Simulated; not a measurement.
# How the atoms sit in CdSe

Cadmoselite (CdSe) in the hexagonal space group P6₃mc, a = 4.383 Å and c = 7.156 Å. Cell and atoms were relaxed with PBE.

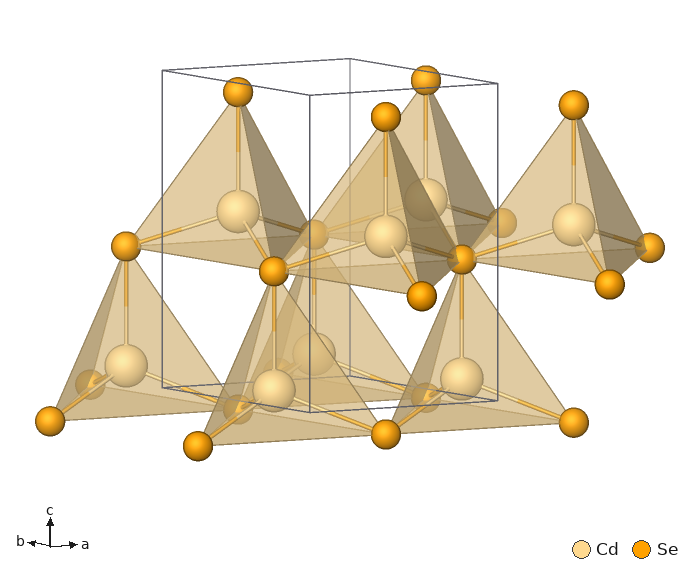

The Cd atoms sit inside the shaded polyhedra. Thin lines mark the conventional cell. Atoms beyond the cell are drawn where they complete the neighbours of those inside.

Around each Cd lie four Se, at the corners of a tetrahedron, 2.68–2.69 Å away. The CdSe₄ tetrahedra share corners with one another. Each Se is bound to four Cd. Taken together, the bonds run through the whole crystal in three dimensions.

With 2 formula units in a cell of 119.0 Å³ the density is 5.34 g/cm³.

Run time: 15 s on 4 threads of Arm Neoverse V1, shared host (cell relaxation, PBE, CdSe, 4 atoms, k-mesh 9×9×6, cutoff 420 eV).
